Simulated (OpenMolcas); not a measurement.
**Ti²⁺: multiconfigurational calculation**

System: Ti²⁺, among 5 point charges of −2.5 e at 1.84 Å, trigonal bipyramid (D3h), axial distortion 1.12, whose field is part of the energies.
Method: state-averaged CASSCF, active space 2 electrons in the shell 3d, basis ANO-RCC-VDZP, DKH2 scalar Hamiltonian, spin-orbit coupling by RASSI with atomic mean-field integrals (OpenMolcas).

### Summary

```
                                 quantity                                                                 value
                                  outcome                                                             converged
      energy of the lowest spin-free term                                                    −859.02561 hartree
    energy of the lowest spin-orbit level                                                    −859.02563 hartree
largest spread among components of a term                                                              0.0 cm⁻¹
                                 hardware  1 thread of Arm Neoverse V1, 24 GiB of memory available, shared host
                                wall time                                                                   5 s
```

### Remarks

Without dynamic correlation the splittings between terms come out too large, often by 20 to 50 %. Limits: point charges lack covalency, field too small at true ligand charges.

### Input
```
&GATEWAY
Coord
1

Ti 0.0 0.0 0.0
Basis=ANO-RCC-VDZP
Group=NoSym
NoMove
AngMom=0.0 0.0 0.0
AMFI
XField
5 Angstrom 0
1.840000 0.000000 0.000000 -2.500000
-0.920000 1.593487 0.000000 -2.500000
-0.920000 -1.593487 0.000000 -2.500000
0.000000 0.000000 2.060800 -2.500000
0.000000 0.000000 -2.060800 -2.500000
&SEWARD
&RASSCF
FileOrb=start.orb
Symmetry=1
Spin=3
nActEl=2 0 0
Inactive=9
Ras2=5
CIRoot=10 10 1
SDav=10
CIMx=300
Iter=120 100
PrWF=0.3
OrbListing=Nothing
MaxOrb=0
SupSym
1
10 10 11 12 13 14 23 24 25 26 27
>>> COPY $Project.JobIph JOB001
&RASSCF
FileOrb=start.orb
Symmetry=1
Spin=1
nActEl=2 0 0
Inactive=9
Ras2=5
CIRoot=15 15 1
SDav=15
CIMx=300
Iter=120 100
PrWF=0.3
OrbListing=Nothing
MaxOrb=0
SupSym
1
10 10 11 12 13 14 23 24 25 26 27
>>> COPY $Project.JobIph JOB002
&RASSI
NrOfJobIphs=2 10 15
1 2 3 4 5 6 7 8 9 10
1 2 3 4 5 6 7 8 9 10 11 12 13 14 15
IphNames
JOB001
JOB002
EJob
SpinOrbit
DIPRint=1.0
SOCoupling=1000.0
Subsets=2
Property=9
'ANGMOM' 1 'ANGMOM' 2 'ANGMOM' 3 'MLTPL  1' 1 'MLTPL  1' 2 'MLTPL  1' 3
'AMFI' 1 'AMFI' 2 'AMFI' 3
SOProperty=3
'ANGMOM' 1 'ANGMOM' 2 'ANGMOM' 3
```

The file start.orb holds starting orbitals from an earlier step. A driver script formed the levels outside the program, from RASSI's spin-orbit matrix and the active-space energies, averaged over the components of each term or state.

Command:
```bash
OMP_NUM_THREADS=1 MOLCAS_MEM=1689 MOLCAS_PROJECT=a pymolcas a.inp > a.log  # once for each step of the input, in one work folder
```

### The program's output (extracts)
```
--- SEWARD ---
Basis set label: TI.ANO-RCC...5S4P2D1F.

      Electronic valence basis set:
      ------------------
      Associated Effective Charge  22.000000 au
      Associated Actual Charge     22.000000 au
      Nuclear Model: Point charge

      Shell  nPrim  nBasis  Cartesian Spherical Contaminant
         s      21       5        X
         p      15       4        X
         d      10       2                 X
         f       6       1                 X
                  Relativistic Douglas-Kroll-Hess integrals:
                    - DKH order of Hamiltonian: 2
                    - DKH order of Properties : 0
                  Atomic mean-field integrals
--- RASSCF ---
Wave function specifications:
      -----------------------------

      Number of closed shell electrons          18
      Number of electrons in active shells       2
      Max number of holes in RAS1 space          0
      Max nr of electrons in RAS3 space          0
      Number of inactive orbitals                9
      Number of active orbitals                  5
      Number of secondary orbitals              20
      Spin quantum number                      1.0
      State symmetry                             1
Orbital specifications:
      -----------------------

      Symmetry species                           1
                                                 a
      Frozen orbitals                            0
      Inactive orbitals                          9
      Active orbitals                            5
      RAS1 orbitals                              0
      RAS2 orbitals                              5
      RAS3 orbitals                              0
      Secondary orbitals                        20
      Deleted orbitals                           0
      Number of basis functions                 34
      Number of CSFs                            10
      Number of root(s) required                10
      Iter CI   SX   CI       RASSCF       Energy    max ROT     max BLB   max BLB  Level Ln srch  Step   QN
          iter iter root      energy       change     param      element    value   shift minimum  type update
 Nr of preliminary CI iterations:   1
        1   1    6    0  -858.93968675    0.00E+00  -1.37E-01*   6  34 1  6.94E-02*  0.14   0.00    SX    NO
        2   1    6    0  -858.95190511   -1.22E-02*  3.95E-02    9  22 1  1.94E-02*  0.14   0.00    SX    NO
        3   1    6    0  -858.95264433   -7.39E-04* -8.80E-03    7  20 1 -1.16E-02*  0.12   0.00    SX    NO
        4   1    6    0  -858.95273146   -8.71E-05*  5.64E-03    9  22 1  4.91E-03*  0.12   0.00    SX    NO
        5   1    5    0  -858.95275074   -1.93E-05* -1.40E-03    7  20 1 -2.82E-03*  0.12   0.67    QN   YES
        6   1    4    0  -858.95275715   -6.41E-06* -1.12E-04    7  17 1  9.68E-05   0.12   1.01    QN   YES
        7   1    4    0  -858.95275717   -1.99E-08*  4.44E-05    7  17 1  2.20E-05   0.12   1.33    QN   YES
        8   1    2    0  -858.95275717   -1.46E-09   1.08E-06    9  31 1  4.42E-07   0.12   1.01    QN   YES
      Convergence after  8 iterations
        9   1    2    0  -858.95275717   -4.55E-13   1.08E-06    9  31 1  1.26E-07   0.12   1.01    QN   YES
      Natural orbitals and occupation numbers for root  1
      sym 1:  -0.000000   0.974642   0.025358   0.974642   0.025358
      Natural orbitals and occupation numbers for root  2
      sym 1:   0.500001   0.499999  -0.000000   0.500001   0.499999
      Natural orbitals and occupation numbers for root  3
      sym 1:   0.500001   0.500001   0.000000   0.499999   0.499999
::    RASSCF root number  1 Total energy:   -859.02561294
::    RASSCF root number  2 Total energy:   -858.99021928
::    RASSCF root number  3 Total energy:   -858.99021928
::    RASSCF root number  4 Total energy:   -858.98262633
::    RASSCF root number  5 Total energy:   -858.98262632
::    RASSCF root number  6 Total energy:   -858.91823672
::    RASSCF root number  7 Total energy:   -858.91823672
::    RASSCF root number  8 Total energy:   -858.91262160
::    RASSCF root number  9 Total energy:   -858.91262157
::    RASSCF root number 10 Total energy:   -858.89455092
--- RASSCF ---
Wave function specifications:
      -----------------------------

      Number of closed shell electrons          18
      Number of electrons in active shells       2
      Max number of holes in RAS1 space          0
      Max nr of electrons in RAS3 space          0
      Number of inactive orbitals                9
      Number of active orbitals                  5
      Number of secondary orbitals              20
      Spin quantum number                      0.0
      State symmetry                             1
Orbital specifications:
      -----------------------

      Symmetry species                           1
                                                 a
      Frozen orbitals                            0
      Inactive orbitals                          9
      Active orbitals                            5
      RAS1 orbitals                              0
      RAS2 orbitals                              5
      RAS3 orbitals                              0
      Secondary orbitals                        20
      Deleted orbitals                           0
      Number of basis functions                 34
      Number of CSFs                            15
      Number of root(s) required                15
      Iter CI   SX   CI       RASSCF       Energy    max ROT     max BLB   max BLB  Level Ln srch  Step   QN
          iter iter root      energy       change     param      element    value   shift minimum  type update
 Nr of preliminary CI iterations:   1
        1   1    4    0  -858.89946019    0.00E+00   3.09E-02   12  25 1 -8.48E-03*  0.11   0.00    SX    NO
        2   1    6    0  -858.90024895   -7.89E-04*  8.95E-03    8  21 1 -1.46E-02*  0.09   0.00    SX    NO
        3   1    6    0  -858.90034718   -9.82E-05* -6.91E-03    7  22 1  5.05E-03*  0.10   0.00    SX    NO
        4   1    5    0  -858.90037185   -2.47E-05*  3.45E-03    7  22 1 -3.62E-03*  0.09   0.00    SX    NO
        5   1    5    0  -858.90037938   -7.53E-06*  1.33E-03    7  22 1  1.90E-03*  0.10   0.64    QN   YES
        6   1    4    0  -858.90038299   -3.61E-06*  2.93E-05    9  17 1  2.24E-05   0.10   1.01    QN   YES
        7   1    3    0  -858.90038299   -2.15E-09   7.27E-06    9  17 1  7.50E-06   0.10   1.29    QN   YES
      Convergence after  7 iterations
        8   1    3    0  -858.90038299   -1.34E-10   7.27E-06    8  18 1  2.38E-07   0.10   1.29    QN   YES
      Natural orbitals and occupation numbers for root  1
      sym 1:   0.008356   0.991644   0.008356   0.991644  -0.000000
      Natural orbitals and occupation numbers for root  2
      sym 1:   0.008356   0.991644   0.000000   0.991644   0.008356
      Natural orbitals and occupation numbers for root  3
      sym 1:   0.002633   0.870687   0.127997   0.870687   0.127997
::    RASSCF root number  1 Total energy:   -858.98075513
::    RASSCF root number  2 Total energy:   -858.98075513
::    RASSCF root number  3 Total energy:   -858.95618521
::    RASSCF root number  4 Total energy:   -858.94564143
::    RASSCF root number  5 Total energy:   -858.94564142
::    RASSCF root number  6 Total energy:   -858.92413089
::    RASSCF root number  7 Total energy:   -858.92413089
::    RASSCF root number  8 Total energy:   -858.89688496
::    RASSCF root number  9 Total energy:   -858.89688496
::    RASSCF root number 10 Total energy:   -858.87171483
::    RASSCF root number 11 Total energy:   -858.87171483
::    RASSCF root number 12 Total energy:   -858.85720242
::    RASSCF root number 13 Total energy:   -858.85139790
::    RASSCF root number 14 Total energy:   -858.85139786
::    RASSCF root number 15 Total energy:   -858.75130700
--- RASSI ---
SPIN-FREE ENERGIES:
  (Shifted by EMIN (a.u.) =       -859.0256129408)

 SF State       Relative EMIN(au)   Rel lowest level(eV)    D:o, cm**(-1)      L_eff

     1             0.0000000000        0.0000000000              0.0000         2.8
     2             0.0353936631        0.9631106376           7768.0112         3.0
     3             0.0353936631        0.9631106376           7768.0112         3.0
     4             0.0429866126        1.1697253181           9434.4709         2.9
     5             0.0429866171        1.1697254417           9434.4719         2.9
    11             0.0448578078        1.2206431330           9845.1508         3.1
    12             0.0448578078        1.2206431330           9845.1508         3.1
    13             0.0694277286        1.8892247385          15237.6251         3.0
    14             0.0799715144        2.1761357673          17551.7186         2.1
    15             0.0799715164        2.1761358220          17551.7191         2.1
    16             0.1014820532        2.7614673475          22272.7362         4.0
    17             0.1014820532        2.7614673475          22272.7362         4.0
     6             0.1073762165        2.9218557012          23566.3555         1.1
     7             0.1073762202        2.9218558023          23566.3564         1.1
     8             0.1129913382        3.0746509449          24798.7323         2.9
     9             0.1129913659        3.0746516989          24798.7384         2.9
    18             0.1287279819        3.5028668359          28252.5264         3.8
    19             0.1287279830        3.5028668654          28252.5266         3.8
    10             0.1310620169        3.5663791646          28764.7878         1.3
    20             0.1538981129        4.1877809929          33776.7316         4.0
    21             0.1538981129        4.1877809929          33776.7316         4.0
    22             0.1684105241        4.5826838180          36961.8377         2.2
    23             0.1742150458        4.7406329009          38235.7830         3.1
    24             0.1742150759        4.7406337202          38235.7896         3.1
    25             0.2743059431        7.4642449663          60203.1957         1.9
     Dipole printing threshold changed to   1.00000000E+00

++ Dipole transition strengths (spin-free states):
   -----------------------------------------------
     for osc. strength at least  1.00000000E+00

  ( Max oscillator strength is only    3.2696574095631017E-036 )
--
Eigenvalues of complex Hamiltonian:
   -----------------------------------
  (Shifted by EMIN (a.u.) =       -859.0256129408)

 SO State       Relative EMIN(au)   Rel lowest level(eV)    D:o, cm**(-1)     J-value

     1            -0.0000171476        0.0000000000              0.0000         3.1
     2            -0.0000097502        0.0002012926              1.6235         2.9
     3            -0.0000097502        0.0002012926              1.6235         2.9
     4             0.0346247760        0.9426547629           7603.0234         1.5
     5             0.0346247759        0.9426547612           7603.0234         1.5
     6             0.0353896300        0.9634675004           7770.8895         1.7
     7             0.0353896300        0.9634675004           7770.8895         1.7
     8             0.0361328686        0.9836920542           7934.0115         1.5
     9             0.0361328686        0.9836920542           7934.0115         1.5
    10             0.0426829892        1.1619299158           9371.5968         2.9
    11             0.0426928144        1.1621972722           9373.7532         2.9
    12             0.0429777254        1.1699500947           9436.2839         3.0
    13             0.0429777299        1.1699502183           9436.2849         3.0
    14             0.0432459040        1.1772476056           9495.1423         2.9
    15             0.0432459043        1.1772476160           9495.1424         2.9
    16             0.0449159199        1.2226910541           9861.6684         2.4
    17             0.0449159202        1.2226910628           9861.6685         2.4
    18             0.0694193013        1.8894620308          15239.5390         3.0
    19             0.0799689158        2.1765316661          17554.9118         1.9
    20             0.0799689178        2.1765317208          17554.9122         1.9
    21             0.1014677216        2.7615439727          22273.3542         2.8
    22             0.1014677216        2.7615439727          22273.3542         2.8
    23             0.1071452544        2.9160375103          23519.4287         1.1
    24             0.1071476147        2.9161017386          23519.9467         1.1
    25             0.1073769215        2.9223414941          23570.2737         1.4
    26             0.1073769252        2.9223415952          23570.2745         1.4
    27             0.1076082043        2.9286350191          23621.0344         1.1
    28             0.1076082043        2.9286350194          23621.0344         1.1
    29             0.1124664592        3.0608348694          24687.2981         2.5
    30             0.1124664592        3.0608348696          24687.2981         2.5
    31             0.1129956505        3.0752349001          24803.4422         2.7
    32             0.1129956782        3.0752356537          24803.4483         2.7
    33             0.1135443064        3.0901645873          24923.8583         2.5
    34             0.1135443064        3.0901645873          24923.8583         2.5
    35             0.1287339466        3.5034957530          28257.5989         3.7
    36             0.1287339477        3.5034957825          28257.5992         3.7
    37             0.1310471131        3.5664402214          28765.2803         1.8
    38             0.1310668865        3.5669782813          28769.6201         1.5
    39             0.1310668865        3.5669782814          28769.6201         1.5
    40             0.1538998817        4.1882957343          33780.8833         1.5
    41             0.1538998817        4.1882957343          33780.8833         1.5
Weights of the five most important spin-orbit-free states for each spin-orbit state.

 SO State  Total energy (au)           Spin-free states, spin, and weights
 -------------------------------------------------------------------------------------------------------
    1        -0.000017       1 1.0  0.9996    4 1.0  0.0002    5 1.0  0.0002   13 0.0  0.0000    6 1.0  0.0000
    2        -0.000010       1 1.0  0.9998    5 1.0  0.0001    4 1.0  0.0001   14 0.0  0.0000   15 0.0  0.0000
    3        -0.000010       1 1.0  0.9998    4 1.0  0.0001    5 1.0  0.0001   15 0.0  0.0000   14 0.0  0.0000
    4         0.034625       3 1.0  0.4988    2 1.0  0.4988   11 0.0  0.0024    9 1.0  0.0000   23 0.0  0.0000
    5         0.034625       2 1.0  0.4988    3 1.0  0.4988   12 0.0  0.0024    8 1.0  0.0000   24 0.0  0.0000
    6         0.035390       3 1.0  0.9999    8 1.0  0.0000    9 1.0  0.0000   16 0.0  0.0000   17 0.0  0.0000
    7         0.035390       2 1.0  0.9999    8 1.0  0.0000    9 1.0  0.0000   17 0.0  0.0000   16 0.0  0.0000
    8         0.036133       2 1.0  0.5000    3 1.0  0.5000   20 0.0  0.0000   21 0.0  0.0000    5 1.0  0.0000
    9         0.036133       3 1.0  0.5000    2 1.0  0.5000   21 0.0  0.0000   20 0.0  0.0000    5 1.0  0.0000
   10         0.042683       4 1.0  0.5000    5 1.0  0.5000    6 1.0  0.0000    7 1.0  0.0000   11 0.0  0.0000
   11         0.042693       4 1.0  0.4998    5 1.0  0.4998    1 1.0  0.0003   22 0.0  0.0000   10 1.0  0.0000
   12         0.042978       4 1.0  0.9995   15 0.0  0.0003    1 1.0  0.0002    9 1.0  0.0000    8 1.0  0.0000
```

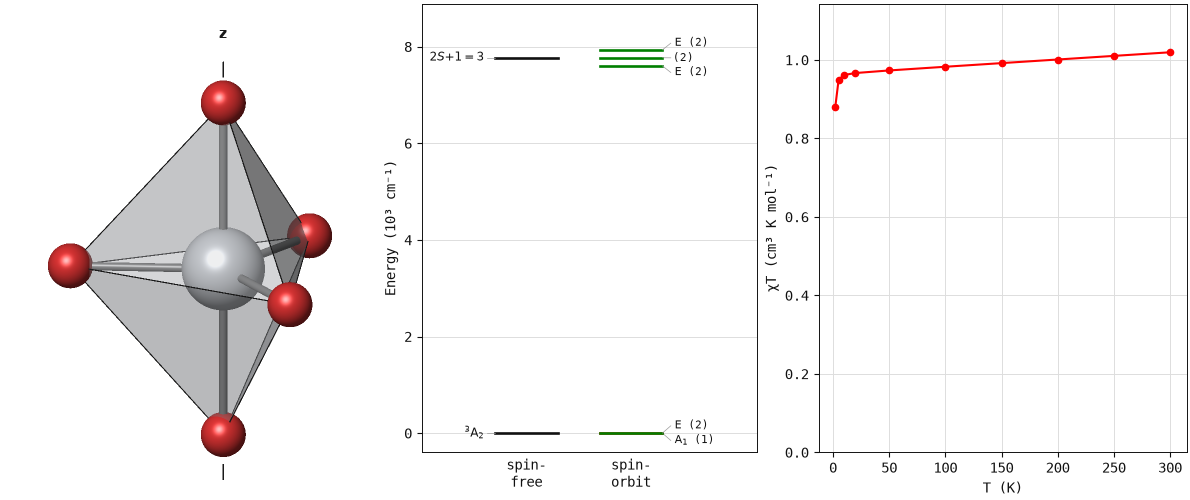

Fig. 1: Ti²⁺ (3d²) among 5 point charges of −2.5 e at 1.84 Å, arranged as: trigonal bipyramid (D3h), axial distortion 1.12, with its levels and susceptibility. Labels give the representation in O, Td, D4 or D3 as the site allows (double group for half-integer spin) where it could be assigned and, in brackets, the degeneracy; spin-free states, where drawn, share the zero of the spin-orbit levels. Powder susceptibility by Van Vleck's formula. The ground level is A₁, non-degenerate, 100 % from states of spin multiplicity 3. The next level lies at 1.6 cm⁻¹ (E). The lowest spin-free state is ³A₂, from the free-ion F term. χT is 0.880 cm³ K mol⁻¹ at 2 K and 1.02 at 300 K, an effective moment of 2.86 μB.
